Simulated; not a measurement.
# Hf_Al in AlN (P6_3mc), charge +1, part 2 of 2

Wanted: the geometry of Hf_Al at charge +1 in AlN (P6_3mc), and the states that it brings. We take a cell of 72 host atoms with 1 Al taken out and 1 Hf put in.

Plane-wave PAW DFT, r2SCAN; relaxation and single points of a defect supercell at fixed charge in a uniform background.

So far: The structure; Relaxation, r2SCAN.

### Step 2. Relaxation, r2SCAN (continued)

Level of this step: plane-wave PAW DFT, r2SCAN; relaxation of all atoms of a defect supercell at fixed charge in a uniform background; PAW set soft_1.

Step by step:

| step | energy less that of the first step (eV) | largest force component (eV/Å) |
| --- | --- | --- |
| 1 | 0.0000 | 4.8539 |
| 2 | -2.9015 | 1.0096 |
| 3 | -3.6120 | 0.0875 |
| 4 | -3.6064 | 0.2130 |
| 5 | -3.6147 | 0.0158 |

Relaxation step 4 was tried and not accepted.

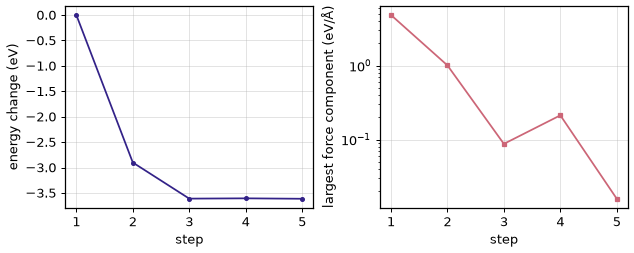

Energy and largest force along the relaxation.

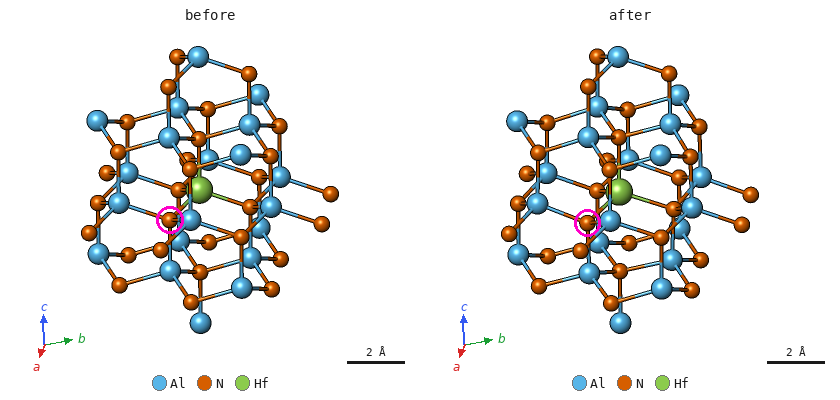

Before and after: the atoms that start within 5 Å of the centre. N35, which moves most, is ringed if it is among them.

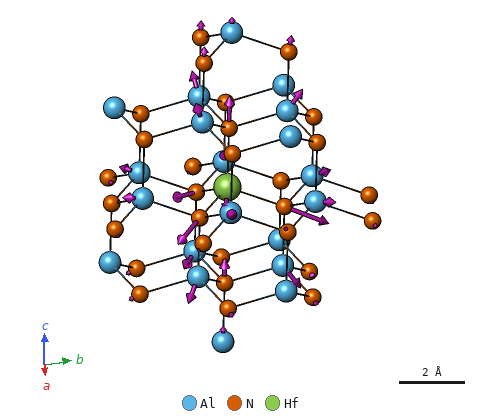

Displacements in the relaxation from the typed sites near the centre, exaggerated, the mean shift taken out; the longest in the cell stands for 0.14 Å.

The atoms that moved most (Å, from the sites as typed, ahead of the random displacement, the mean shift of all atoms taken out):

| atom | dx | dy | dz | length |
| --- | --- | --- | --- | --- |
| N35 | 0.114 | -0.065 | -0.051 | 0.141 |
| N43 | -0.005 | 0.131 | -0.050 | 0.141 |
| N11 | -0.115 | -0.062 | -0.050 | 0.140 |
| N40 | 0.003 | -0.001 | 0.092 | 0.092 |
| Al33 | 0.041 | -0.024 | -0.057 | 0.074 |
| Al41 | -0.001 | 0.045 | -0.055 | 0.071 |
| Al9 | -0.039 | -0.022 | -0.055 | 0.071 |
| Al37 | 0.030 | -0.017 | 0.053 | 0.063 |

The largest force component ends at 0.0158 eV/Å, within the tolerance of 0.02 eV/Å. The energy fell by 3.61 eV, counted from the randomly displaced start.

Neighbours of Hf34 at the end:

| atom | distance (Å) |
| --- | --- |
| N35 | 2.010 |
| N11 | 2.015 |
| N43 | 2.016 |
| N40 | 2.039 |
| N36 | 2.968 |
| Al33 | 3.101 |
| Al9 | 3.101 |
| Al41 | 3.102 |
| Al26 | 3.153 |
| Al58 | 3.153 |
| Al2 | 3.155 |
| Al66 | 3.155 |
| Al10 | 3.158 |
| Al42 | 3.158 |

### Step 3. Single point

The relaxed structure is kept and the sampling changed to a 2×2×2 shifted mesh. This run also reports how far each state near the gap is spread.

The sampling is now a 2×2×2 shifted mesh.

The input, qp1.point/input.yaml:

```yaml
crystal:
  checkpoint: "../qp1.relax.run"
  host: checkpoint
total_charge: 1
basis:
  ecutwfc: 500
  xc_grid: 2
hamiltonian:
  xc: r2scan
  pseudopotentials: { kind: paw, paw: { folder: soft_1 } }
kpoints:
  mp_grid: { grid: [2, 2, 2], shift: [0.5, 0.5, 0.5] }
scf:
  occupations: { method: fermi_dirac, width: 0.01 }
  max_iter: 80
output:
  forces: true
  eigenvalues: true
  charged_corrections:
    epsilon: [4.49, 4.49, 4.72]
    static_epsilon: [8.15, 8.15, 9.65]
    defect_position: [0.444444, 0.555556, 0.499602]
  eigenstates: { localisation: true }
  populations: true
  band_densities: [{ bands: [v1, v1] }, { bands: [c1, c1] }]
  write_density: true
  write_potential: true
  volumetric_format: npy
checkpoint:
  read: "../qp1.relax.run"
  write: "../qp1.point.run"
  compress: false
  write_wavefunctions: false
  write_every: 100000
```

Command:

```sh
$ dft run input.yaml --threads 4 --pin off --max-ram 7536MiB --backend cpu --events-out ev --progress --plain --runs-dir out
```

Numbers of over 12 decimals in the logs are rounded to 6 here.

Output:

```text
[...]
crystal.checkpoint: the structure is that of <dir>, a `relax` run, at its step 5: its result, under r2scan at a charge of 1 e; 72 atoms read, 0 with a starting moment; crystal.structure_sha256 for this input is
[...]
Crystal: 72 atoms, lattice volume = 748.907 Å³
Basis set: ecut = 500 eV, 18913 PW (Γ), exchange–correlation on 144×144×150 points (8 copies of the dense FFT grid, shifted against one another)
Bands: 227, of which v1, the nominal top of the filled ones, is band 155 counted from 1 (154 counted from 0)
Symmetry: 1 space group operations
[...]
k-points: 4 of 8 (time reversal used)
[...]
Stability of the state it starts from, as read at its close in the unpolarized treatment: not read negative (Ritz values of 1 − χ₀K, real part plus size of imaginary part, from 0.98 to 1.4, by its mixing steps under no symmetry)
[...]
SCF iter   6: F=-48627.967633 eV  HF=-48627.967633 eV  |F-HF|=3.54e-8  |Δ(HF+E_count)|=   2.15e-7  Δρ=2.91e-6  dr2=4.74e-8  dr2_τ=5.60e-9  ethr=3.23e-11  ⟨swp⟩=10.8  Hψ=6302  notcnv=0
SCF 1 converged in 6 iterations: F = -48627.967633 eV  dr2 = 4.74e-8
[...]
SCF converged after 6 iterations
Free energy (F): -48627.967633 eV
[...]
Internal energy: -48627.967633 eV  (E = F + TS)
E sigma→0 (E₀):  -48627.967633 eV
Fermi energy:    9.720905 eV
[...]
--- Forces (eV/Å), atoms counted from 1 ---
  atom   1  Al     0.03185904    -0.00995284    -0.03028821
  atom   2  Al     0.01592589     0.02190039    -0.00175054
  [... 8 atoms left out ...]
  atom  11  N      0.05916419    -0.03932011     0.03342037
  [... 1 atom left out ...]
  atom  13  Al     0.03933112    -0.01022791    -0.02582691
  [... 20 atoms left out ...]
  atom  34  Hf    -0.09149158     0.05983769    -0.06903141
  atom  35  N      0.05561279    -0.03236237     0.02954093
  atom  36  N     -0.04967089     0.03011879     0.04824457
  atom  37  Al     0.01424218    -0.01020404    -0.02173260
  [... 2 atoms left out ...]
  atom  40  N     -0.03757087     0.01417347     0.02389383
  atom  41  Al     0.03263639    -0.00032552    -0.03652353
  [... 1 atom left out ...]
  atom  43  N      0.06812316    -0.03057543     0.03103182
  [... 1 atom left out ...]
  atom  45  Al     0.02425156    -0.03365208    -0.02360250
  [... 27 atoms left out ...]
  max |Σ_I F_I| component: 1.40e-2 eV/Å
[...]
F Makov-Payne    = n/a  (the rows are of the electrons' constant alone; dft place-levels tells what screens the charge)
[...]
--- Band table (eV) ---
[...]
[... further k-points left out ...]
--- Löwdin populations: 72 sites ---
  site symbol       q [e]
     0     Al      1.8532
     1     Al      1.8645
  [... 8 atoms left out ...]
    10      N      5.9436
  [... 1 atom left out ...]
    12     Al      1.8687
  [... 20 atoms left out ...]
    33     Hf     24.7583
    34      N      5.9418
    35      N      6.0493
    36     Al      1.8688
  [... 2 atoms left out ...]
    39      N      5.9458
    40     Al      1.8610
  [... 1 atom left out ...]
    42      N      5.9435
  [... 1 atom left out ...]
    44     Al      1.8686
  [... 27 atoms left out ...]
  spilling = 0.007715 (of n_electrons = 310.000000)
--- Band densities, each state counted as filled ---
  window                                       electrons  max residual (eV)  cut levels
  bands: [v1, v1]                               2.000000             1.7e-9           0
  bands: [c1, c1]                               2.000000             6.2e-5           0
```

It took 92 s on 4 threads of Arm Neoverse V1, shared host; peak memory 4.2 GiB; 5.7 min of CPU time.

Under r2SCAN at a 2×2×2 shifted mesh the largest force component on this structure is 0.09 eV/Å.

From eigenstates.tsv, first k-point; energies on the run's zero. The participation number counts the atoms that a state is spread over, of 72; bands count from 0.

| spin | band | energy (eV) | occupation | participation | largest share on | share |
| --- | --- | --- | --- | --- | --- | --- |
| both | 149 | 6.721 | 2.00 | 38.5 | N39 | 0.05 |
| both | 150 | 6.763 | 2.00 | 40.5 | N51 | 0.05 |
| both | 151 | 6.903 | 2.00 | 41.0 | N36 | 0.05 |
| both | 152 | 6.910 | 2.00 | 40.7 | N7 | 0.04 |
| both | 153 | 6.978 | 2.00 | 38.1 | N63 | 0.04 |
| both | 154 | 7.073 | 2.00 | 41.9 | N24 | 0.04 |
| both | 155 | 12.352 | 0.00 | 8.0 | Hf34 | 0.32 |
| both | 156 | 12.432 | 0.00 | 5.8 | Hf34 | 0.39 |
| both | 157 | 12.592 | 0.00 | 5.4 | Hf34 | 0.40 |
| both | 158 | 12.832 | 0.00 | 6.7 | Hf34 | 0.36 |
| both | 159 | 13.085 | 0.00 | 21.1 | Hf34 | 0.18 |

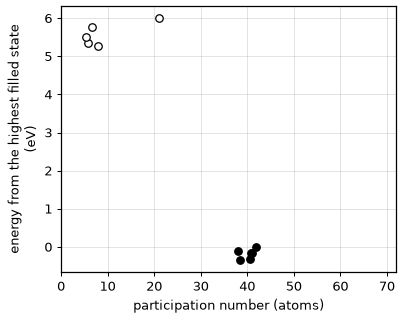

States next to the filling edge at the first k-point: energy against spread. Filled marks are occupied, open marks empty.

Under r2SCAN at the first k-point of a 2×2×2 shifted mesh, the highest filled state is spread over 42 of 72 atoms, and the lowest empty one, 5.28 eV above it, is spread over 8 of 72 atoms.

Valence electrons by atom (Löwdin), nearest atoms first, with the excess over far atoms of the same element, which can also hold differences between inequivalent host sites (the log counts sites from 0):

| atom | distance from the centre (Å) | electrons | excess |
| --- | --- | --- | --- |
| Hf34 | 0.05 | 24.758 | - |
| N40 | 1.99 | 5.946 | -0.120 |
| N43 | 2.03 | 5.944 | -0.122 |
| N35 | 2.03 | 5.942 | -0.124 |
| N11 | 2.03 | 5.944 | -0.122 |
| N36 | 3.01 | 6.049 | -0.016 |
| Al45 | 3.13 | 1.869 | 0.014 |
| Al37 | 3.13 | 1.869 | 0.014 |

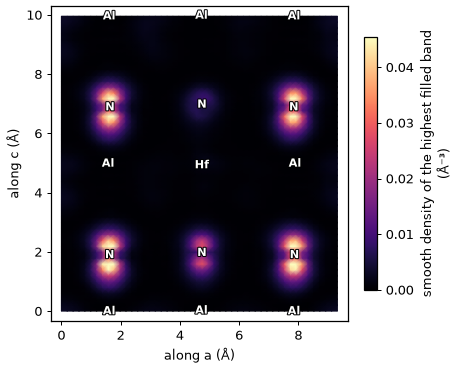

Smooth density of the highest filled band in the ac plane at fractional y = 0.556, through the centre, with atoms of Al and N and Hf within 0.45 Å of it.

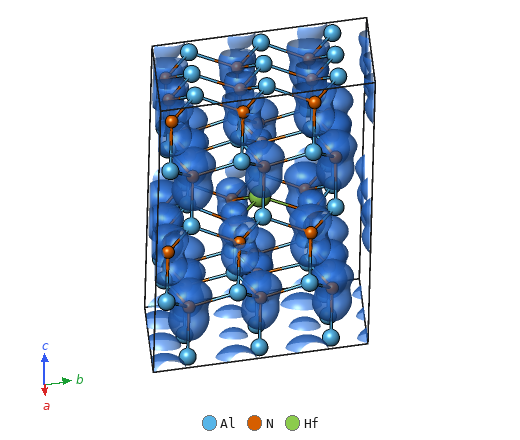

Surface of smooth density of the highest filled band = 0.0051 Å⁻³, which holds about 70 % of the integral of its size.

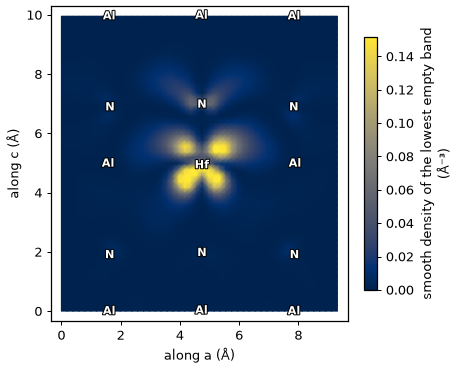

Smooth density of the lowest empty band in the ac plane at fractional y = 0.556, through the centre, with atoms of Al and N and Hf within 0.45 Å of it.

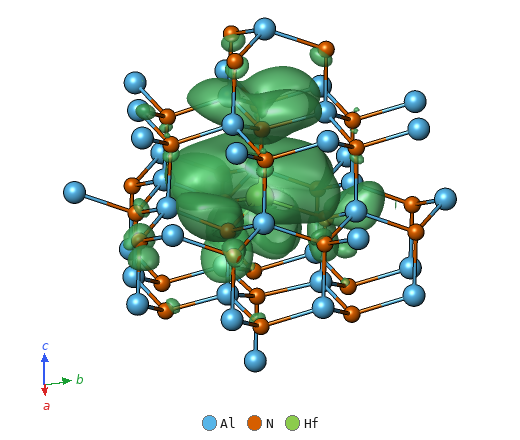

Surface of smooth density of the lowest empty band = 0.0065 Å⁻³, which holds about 70 % of the integral of its size. Atoms within 5.5 Å of the centre are drawn.

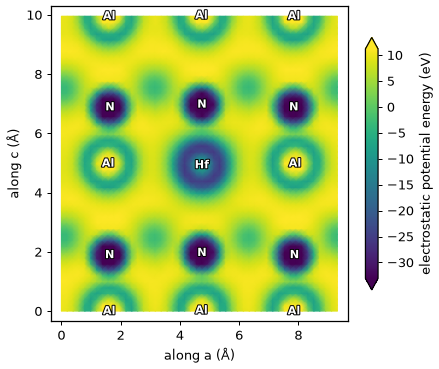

Electrostatic potential energy in the ac plane at fractional y = 0.556, through the centre, with atoms of Al and N and Hf within 0.45 Å of it. With pseudopotentials it is smooth inside the atoms' cores, unlike the true potential.

From the caveats of place-levels on the r2SCAN run of this state at a 2×2×2 shifted mesh, each cut to its opening words:

- charge +1: it parts from the run at its places by a charge that spreads by about 1.6 Å along one vector (1.4 Å or more is wide), by its potential at epsilon [4.49, 4.49, [...]
- charge +1: its displacements don't fall off away from the defect: farther atoms stand 0.012 Å off the host's places

### Step 4. Outcome

```json
{"charge": "+1", "total moment": "none, the run has no spin polarisation", "energy gained in the first finished relaxation of this state as set up": "3.61 eV, from the randomly displaced start", "largest displacement from the ideal sites": "0.14 Å", "neighbours of Hf34": "N 2.01, N 2.02, N 2.02, N 2.04, N 2.97, Al 3.10, Al 3.10, Al 3.10, Al 3.15, Al 3.15, Al 3.15, Al 3.16, Al 3.16, Al 3.16 Å", "move of Hf34 off its site": "0.05 Å", "highest filled state at the first k-point": "spread over 42 of 72 atoms", "lowest empty state at the first k-point": "5.28 eV above it, spread over 8 of 72 atoms"}
```

What this shows: At charge +1 the cell relaxes by 3.61 eV from its start (a figure that depends in part on that start) in its first finished relaxation; after the last one (r2SCAN) atoms stand up to 0.14 Å from the ideal sites; at the first k-point the highest filled state is spread over 42 of 72 atoms and the lowest empty one lies 5.28 eV above it. place-levels (r2SCAN) holds charge +1 at 0 μB, and puts (+1/0) at 4.31 eV above the valence top, with a gap of 4.88 eV. The energy fell by 3.615 eV from the randomly displaced start; against the sites as typed, N35 ends farthest off, by 0.14 Å, once the mean shift is taken out. Against a neutral run at the same places, place-levels reads the difference in charge as wide (1.63 Å where it is widest against the cell, wide from 1.40 Å); the carrier so read can be that of either run. What this leaves open: r2SCAN makes the gap too small and tends to spread out bound carriers; spin–orbit coupling, which can matter with heavy atoms, is left out.

[Logs are printed without paths, hosts, clocks, repeated set-up lines and the standing remarks that a program may print on its own settings, such as how far it seeks lower states.]

[Hosts, paths, dates, database ids (printed as entryN), source tags and the programs' standing remarks are cut or masked in the printed files.]

[A defect's name tells the site on which it was built; relaxed atoms can leave that site.]

[For some hosts the program warned that the k-mesh of the response run may be too coarse for force constants and the static dielectric constant; such warnings are not shown here.]
